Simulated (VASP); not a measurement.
## A VASP study of Cu2O (Cuprite) (PBE): structure first, properties next

Aim: relax Cu2O (Cuprite) with PBE, compute its properties on that cell and hold them against experiment. The steps: relaxing cell and atoms (PBE), second relaxation, single point with fields (PBE), band structure (PBE), density of states (PBE), zone-centre phonons (PBE), optical spectrum (PBE), electric field gradients (PBE), core-level energies (PBE), band structure (HSE06) and band structure (TB-mBJ). The start is a cell from a database of measured crystal structures.

Main program and level: VASP 6.6.1; PBE; plane waves and PAW (Cu, O), in the first sound run; inputs show where later runs differ.

The experiments to compare with:

“Phonons, Nature of Bonding and Their Relation to Anomalous Thermal Expansion Behavior of M2O (M=Au, Ag, Cu)” (2013, arxiv:1311.4701) quotes from earlier work for Cu2O, cuprite, simple cubic (powder, 293 K): lattice constant a (cubic lattice parameter) 4.268 Å [room-temperature value, includes thermal expansion effects].

For Cu2O, cuprite (literature value for bulk), “Importance of surface oxygen vacancies for ultrafast hot carrier relaxation and transport in Cu2O” (2021, arxiv:2103.03167) quotes earlier work: band gap (direct band gap, experimental column) 2.17 eV.

**1. Set-up**

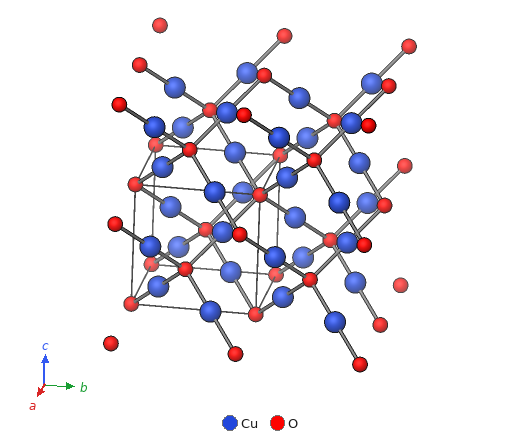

The cell as given, slightly off an axis (copper blue, oxygen red). 2×2×2 cells are drawn. Bonds to atoms that aren't drawn are left out. Some periodic images of atoms are drawn too.

**2. Relaxing cell and atoms (PBE)**

The start need not lie at this functional's minimum. ISIF = 3 frees volume, shape and positions, and EDIFFG sets the threshold on forces and stress at which the search stops. PBE, the usual starting point, adds the gradient of the density.

Contents of INCAR:

```
SYSTEM = Cu2O
PREC = Accurate
ENCUT = 520
EDIFF = 1E-06
NELM = 100
ISMEAR = 0
SIGMA = 0.05
LREAL = .FALSE.
ALGO = Normal
GGA = PE
NBANDS = 34
LASPH = .TRUE.
LORBIT = 11
LWAVE = .FALSE.
LCHARG = .FALSE.
KPAR = 4
IBRION = 2
NSW = 60
ISIF = 3
EDIFFG = -0.01
```

Contents of POSCAR:

```
Cu2O
1.0
    4.2685000000      0.0000000000      0.0000000000
    0.0000000000      4.2685000000      0.0000000000
    0.0000000000      0.0000000000      4.2685000000
Cu O
4 2
Direct
    0.2500000000      0.2500000000      0.2500000000
    0.2500000000      0.7500000000      0.7500000000
    0.7500000000      0.7500000000      0.2500000000
    0.7500000000      0.2500000000      0.7500000000
    0.0000000000      0.0000000000      0.0000000000
    0.5000000000      0.5000000000      0.5000000000
```

Contents of KPOINTS:

```
Automatic mesh
0
Gamma
5 5 5
0 0 0
```

PAW data sets: Cu and O (PBE family, release 64).

On the command line:

```sh
mpirun -np 4 vasp_std
```

The log of the run:

```text
[banner, memory and clock lines left out]
running    4 mpi-ranks, on    1 nodes
 distrk:  each k-point on    1 cores,    4 groups
 distr:  one band on    1 cores,    1 groups

 POSCAR found type information on POSCAR CuO
 POSCAR found :  2 types and       6 ions
 LDA part: xc-table for (Slater+PW92), standard interpolation
 POSCAR, INCAR and KPOINTS ok, starting setup
 FFT: planning ... GRIDC
 FFT: planning ... GRID_SOFT
 FFT: planning ... GRID
 WAVECAR not read
 entering main loop
       N       E                     dE             d eps       ncg     rms          rms(c)
DAV:   1     0.535861547865E+03    0.53586E+03   -0.25688E+04   680   0.260E+03
DAV:   2     0.623183606445E+02   -0.47354E+03   -0.45959E+03   682   0.476E+02
DAV:   3    -0.270154425617E+02   -0.89334E+02   -0.85829E+02   940   0.227E+02
DAV:   4    -0.332967527208E+02   -0.62813E+01   -0.61718E+01  1032   0.654E+01
DAV:   5    -0.333741750522E+02   -0.77422E-01   -0.77166E-01   946   0.910E+00    0.185E+01
DAV:   6    -0.304282713387E+02    0.29459E+01   -0.61230E+01   906   0.145E+02    0.124E+01
DAV:   7    -0.271921001578E+02    0.32362E+01   -0.15051E+01   878   0.936E+01    0.325E+00
DAV:   8    -0.272927892048E+02   -0.10069E+00   -0.18489E+00   848   0.823E+00    0.163E+00
DAV:   9    -0.272702404208E+02    0.22549E-01   -0.10311E-01   940   0.435E+00    0.639E-01
DAV:  10    -0.272640938906E+02    0.61465E-02   -0.41603E-02   952   0.322E+00    0.297E-01
DAV:  11    -0.272628978260E+02    0.11961E-02   -0.87124E-03  1128   0.111E+00    0.837E-02
DAV:  12    -0.272627856217E+02    0.11220E-03   -0.11155E-03   944   0.343E-01    0.218E-02
DAV:  13    -0.272627987715E+02   -0.13150E-04   -0.15769E-04   906   0.174E-01    0.992E-03
DAV:  14    -0.272627973541E+02    0.14174E-05   -0.13213E-05   788   0.770E-02    0.202E-03
DAV:  15    -0.272627973701E+02   -0.15967E-07   -0.14101E-06   440   0.176E-02
   1 F= -.27262797E+02 E0= -.27262797E+02  d E =-.272628E+02
 curvature:   0.00 expect dE= 0.000E+00 dE for cont linesearch  0.000E+00
 trial: gam= 0.00000 g(F)=  0.289E-56 g(S)=  0.593E-01 ort = 0.000E+00 (trialstep = 0.100E+01)
 search vector abs. value=  0.593E-01
 bond charge predicted
       N       E                     dE             d eps       ncg     rms          rms(c)
DAV:   1    -0.287695540728E+02   -0.15068E+01   -0.24435E+01   786   0.837E+01    0.970E+00
DAV:   2    -0.277442203937E+02    0.10253E+01   -0.13165E+01   804   0.664E+01    0.394E+00
DAV:   3    -0.273364992670E+02    0.40772E+00   -0.24157E+00   812   0.319E+01    0.182E+00
DAV:   4    -0.272978956110E+02    0.38604E-01   -0.53040E-02  1016   0.491E+00    0.919E-01
DAV:   5    -0.272826293359E+02    0.15266E-01   -0.23716E-02  1152   0.309E+00    0.254E-01
DAV:   6    -0.272815304271E+02    0.10989E-02   -0.68470E-03  1040   0.998E-01    0.611E-02
DAV:   7    -0.272815657318E+02   -0.35305E-04   -0.58379E-04   908   0.170E-01    0.346E-02
DAV:   8    -0.272815690380E+02   -0.33062E-05   -0.46907E-05   922   0.101E-01    0.894E-03
DAV:   9    -0.272815709107E+02   -0.18727E-05   -0.44297E-06   586   0.273E-02    0.559E-03
DAV:  10    -0.272815699100E+02    0.10007E-05   -0.93773E-07   420   0.206E-02    0.187E-03
DAV:  11    -0.272815701159E+02   -0.20593E-06   -0.21584E-06   524   0.123E-02
   2 F= -.27281570E+02 E0= -.27281570E+02  d E =-.187727E-01
 trial-energy change:   -0.018773  1 .order   -0.018607   -0.059302    0.022087
 step:   0.7310(harm=  0.7286)  dis= 0.00000  next Energy=   -27.284537 (dE=-0.217E-01)
 bond charge predicted
       N       E                     dE             d eps       ncg     rms          rms(c)
DAV:   1    -0.273966048596E+02   -0.11503E+00   -0.17335E+00   800   0.214E+01    0.276E+00
DAV:   2    -0.273328527010E+02    0.63752E-01   -0.11376E+00   800   0.195E+01    0.131E+00
DAV:   3    -0.272874212711E+02    0.45431E-01   -0.22584E-01   796   0.102E+01    0.430E-01
DAV:   4    -0.272855269432E+02    0.18943E-02   -0.51169E-03  1046   0.950E-01    0.241E-01
DAV:   5    -0.272847596761E+02    0.76727E-03   -0.29308E-03  1184   0.977E-01    0.122E-01
DAV:   6    -0.272844693574E+02    0.29032E-03   -0.11460E-03  1044   0.442E-01    0.221E-02
DAV:   7    -0.272844753249E+02   -0.59675E-05   -0.13263E-04   814   0.723E-02    0.798E-03
DAV:   8    -0.272844735482E+02    0.17767E-05   -0.66524E-06   782   0.200E-02    0.232E-03
DAV:   9    -0.272844730571E+02    0.49108E-06   -0.65499E-07   362   0.107E-02
   3 F= -.27284473E+02 E0= -.27284473E+02  d E =-.216757E-01
 curvature:  -0.36 expect dE=-0.553E-06 dE for cont linesearch -0.553E-06
 trial: gam=-0.00503 g(F)=  0.480E-56 g(S)=  0.152E-05 ort = 0.300E-03 (trialstep = 0.946E+00)
 search vector abs. value=  0.139E-09
 reached required accuracy - stopping structural energy minimisation
```

It took 11 s on 4 MPI ranks of Intel Xeon 6975P-C (Granite Rapids), shared host; peak memory 0.72 GiB.

Lines that name or quote the potential files are left out of all logs, and their timing lines are given in words.

From OUTCAR (step 2):

```text
ion  position               nearest neighbor table
   1  0.250  0.250  0.250-   5 1.85   6 1.85
   2  0.250  0.750  0.750-   5 1.85   6 1.85
   3  0.750  0.750  0.250-   5 1.85   6 1.85
   4  0.750  0.250  0.750-   5 1.85   6 1.85
   5  0.000  0.000  0.000-   1 1.85   2 1.85   3 1.85   4 1.85
   6  0.500  0.500  0.500-   1 1.85   2 1.85   3 1.85   4 1.85

  LATTYP: Found a simple cubic cell.
 ALAT       =     4.2685000000

 Subroutine GETGRP returns: Found 48 space group operations
 (whereof 24 operations were pure point group operations)

The static configuration has the point symmetry T_d .
 The point group associated with its full space group is O_h .

 Found     10 irreducible k-points:

   k-points           NKPTS =     10   k-points in BZ     NKDIM =     10   number of bands    NBANDS=     34

   dimension x,y,z NGX =    32 NGY =   32 NGZ =   32
   dimension x,y,z NGXF=    64 NGYF=   64 NGZF=   64

   ENCUT  =  520.0 eV  38.22 Ry    6.18 a.u.   7.94  7.94  7.94*2*pi/ulx,y,z

   NELECT =      56.0000    total number of electrons

 k-points in reciprocal lattice and weights: Automatic mesh
   0.00000000  0.00000000  0.00000000       0.008
   0.20000000  0.00000000  0.00000000       0.048
   0.40000000  0.00000000  0.00000000       0.048
   0.20000000  0.20000000  0.00000000       0.096
   0.40000000  0.20000000  0.00000000       0.192
   0.40000000  0.40000000  0.00000000       0.096
   0.20000000  0.20000000  0.20000000       0.064
   0.40000000  0.20000000  0.20000000       0.192
   0.40000000  0.40000000  0.20000000       0.192
   0.40000000  0.40000000  0.40000000       0.064

 average (electrostatic) potential at core
       1 -66.3126       2 -66.3126       3 -66.3126       4 -66.3126       5 -72.2056
       6 -72.2056

 E-fermi :   4.6308

 k-point     1 :       0.0000    0.0000    0.0000
  band No.  band energies     occupation
    ...
     24       2.9072      2.00000
     25       2.9072      2.00000
     26       4.4048      2.00000
     27       4.4048      2.00000
     28       4.4048      2.00000
     29       4.8709      0.00000
     30       5.7691      0.00000
     31       5.7691      0.00000
     32      12.1530      0.00000
     33      12.1530      0.00000
    ...

 k-point     2 :       0.2000    0.0000    0.0000
  band No.  band energies     occupation
    ...
     24       2.8872      2.00000
     25       2.8872      2.00000
     26       3.4167      2.00000
     27       4.3128      2.00000
     28       4.3128      2.00000
     29       5.2139      0.00000
     30       6.3505      0.00000
     31       6.7810      0.00000
     32      11.6427      0.00000
     33      11.9432      0.00000
    ...

 k-point     3 :       0.4000    0.0000    0.0000
  band No.  band energies     occupation
    ...
     24       2.8063      2.00000
     25       3.1819      2.00000
     26       3.1819      2.00000
     27       4.0914      2.00000
     28       4.0914      2.00000
     29       6.0952      0.00000
     30       6.9958      0.00000
     31       7.7559      0.00000
     32       9.6728      0.00000
     33      11.7032      0.00000
    ...

  Total        0.0079346      0.0079346      0.0079346     -0.0000000      0.0000000     -0.0000000
  in kB        0.1590227      0.1590227      0.1590227     -0.0000000      0.0000000     -0.0000000
  external PRESSURE =       0.1590227 kB  Pullay stress =       0.0000000 kB

  energy-cutoff  :      520.00
  volume of cell :       79.94
      direct lattice vectors                 reciprocal lattice vectors
     4.307838541  0.000000000  0.000000000     0.232134977 -0.000000000 -0.000000000
     0.000000000  4.307838541 -0.000000000    -0.000000000  0.232134977  0.000000000
     0.000000000 -0.000000000  4.307838541    -0.000000000  0.000000000  0.232134977

 POSITION                                       TOTAL-FORCE (eV/Angst)
 -----------------------------------------------------------------------------------
      1.07696      1.07696      1.07696         0.000000     -0.000000      0.000000
      1.07696      3.23088      3.23088         0.000000      0.000000      0.000000
      3.23088      3.23088      1.07696         0.000000     -0.000000      0.000000
      3.23088      1.07696      3.23088        -0.000000      0.000000     -0.000000
      0.00000      0.00000      0.00000         0.000000     -0.000000     -0.000000
      2.15392      2.15392      2.15392         0.000000     -0.000000     -0.000000
 -----------------------------------------------------------------------------------
    total drift:                               -0.000000      0.000000      0.000000

  FREE ENERGIE OF THE ION-ELECTRON SYSTEM (eV)
  ---------------------------------------------------
  free  energy   TOTEN  =       -27.2844730571 eV

  energy  without entropy=      -27.2844730571  energy(sigma->0) =      -27.28447306

 reached required accuracy - stopping structural energy minimisation

 total charge
# of ion       s       p       d       tot
------------------------------------------
    1        0.414   0.305   9.224   9.943
    2        0.414   0.305   9.224   9.943
    3        0.414   0.305   9.224   9.943
    4        0.414   0.305   9.224   9.943
    5        1.545   3.466   0.000   5.011
    6        1.545   3.466   0.000   5.011
--------------------------------------------------
tot          4.745   8.152  36.897  49.795

[... 3 further parts left out ...]
```

CONTCAR:

```
Cu2O
   1.00000000000000
     4.3078385413543527    0.0000000000000000    0.0000000000000000
     0.0000000000000000    4.3078385413543527   -0.0000000000000000
     0.0000000000000000   -0.0000000000000000    4.3078385413543527
  Cu              O
     4     2
Direct
     0.2500000000000000    0.2500000000000000    0.2500000000000000
     0.2500000000000000    0.7500000000000000    0.7500000000000000
     0.7500000000000000    0.7500000000000000    0.2500000000000000
     0.7500000000000000    0.2500000000000000    0.7500000000000000
     0.0000000000000000    0.0000000000000000    0.0000000000000000
     0.5000000000000000    0.5000000000000000    0.5000000000000000
```

The gap is read on the k-mesh alone, so it is an upper bound where the band edges lie off the mesh. The run keeps the 48 symmetry operations of its start, so it cannot find a distortion of lower symmetry.

Step by step:

| step | energy less that of the first step (eV) | largest force (eV/Å) | pressure (GPa) | volume (Å³) |
| --- | --- | --- | --- | --- |
| 1 | 0.0000 | 0.0000 | 3.23 | 77.77 |
| 2 | -0.0188 | 0.0000 | -1.16 | 80.75 |
| 3 | -0.0217 | 0.0000 | 0.02 | 79.94 |

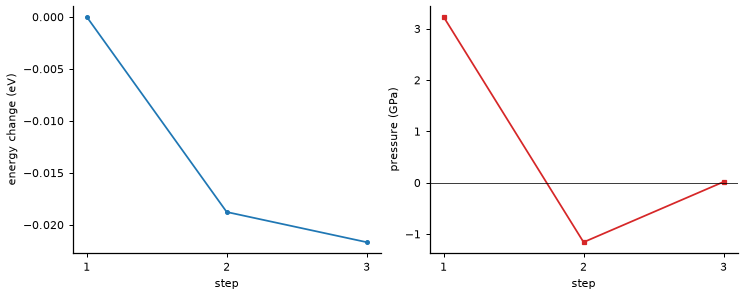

Energy and pressure along the relaxation.

| conventional cell, symmetrised | before | after | change |
| --- | --- | --- | --- |
| a (Å) | 4.269 | 4.308 | +0.9 % |
| b (Å) | 4.269 | 4.308 | +0.9 % |
| c (Å) | 4.269 | 4.308 | +0.9 % |
| volume (Å³/atom) | 12.96 | 13.32 | +2.8 % |

Final coordinates:

```cif
data_structure
_symmetry_space_group_name_H-M 'P 1'
_symmetry_Int_Tables_number 1
_cell_length_a 4.3078
_cell_length_b 4.3078
_cell_length_c 4.3078
_cell_angle_alpha 90.000
_cell_angle_beta 90.000
_cell_angle_gamma 90.000
_cell_volume 79.94
loop_
_atom_site_label
_atom_site_type_symbol
_atom_site_fract_x
_atom_site_fract_y
_atom_site_fract_z
_atom_site_occupancy
Cu1 Cu 0.25000 0.25000 0.25000 1
Cu2 Cu 0.25000 0.75000 0.75000 1
Cu3 Cu 0.75000 0.75000 0.25000 1
Cu4 Cu 0.75000 0.25000 0.75000 1
O5 O 0.00000 0.00000 0.00000 1
O6 O 0.50000 0.50000 0.50000 1
```

A gap read on the k-mesh alone can miss the band edges.

Numbers from this step:

| Property | Result |
| --- | --- |
| electrons | 56 |
| bands | 34 |
| irreducible k-points | 10 |
| symmetry operations | 48 |
| free energy (TOTEN) | -27.28 eV |
| Fermi energy | 4.631 eV |
| pressure | 0.01590 GPa |
| metallic | no |
| valence top at k | 0, 0, 0 |
| conduction bottom at k | 0, 0, 0 |
| least direct gap at k | 0, 0, 0 |
| SCF cycles over all ionic steps | 35 |
| gap on the k-mesh | 0.4661 eV |
| least direct gap on the k-mesh | 0.4661 eV |

It ends with forces that vanish by symmetry and a pressure of 0.02 GPa. The volume lies +2.8 % from that of the database's start.

(Continued in part 2 of 7.)

[Lines on the potential files, build, host, timing and source positions are cut from VASP's logs without a mark.]

[Logs are printed without paths, hosts, clocks, repeated set-up lines and the standing remarks that a program may print on its own settings, such as how far it seeks lower states.]

[Hosts, paths, dates, database ids (printed as entryN), source tags and the programs' standing remarks are cut or masked in the printed files.]

[A measured line is paired with the nearest computed mode of its activity, which favours agreement.]

[In band tables of VASP the shares of atoms and orbitals are scaled to a sum of 1 inside the atoms' spheres.]
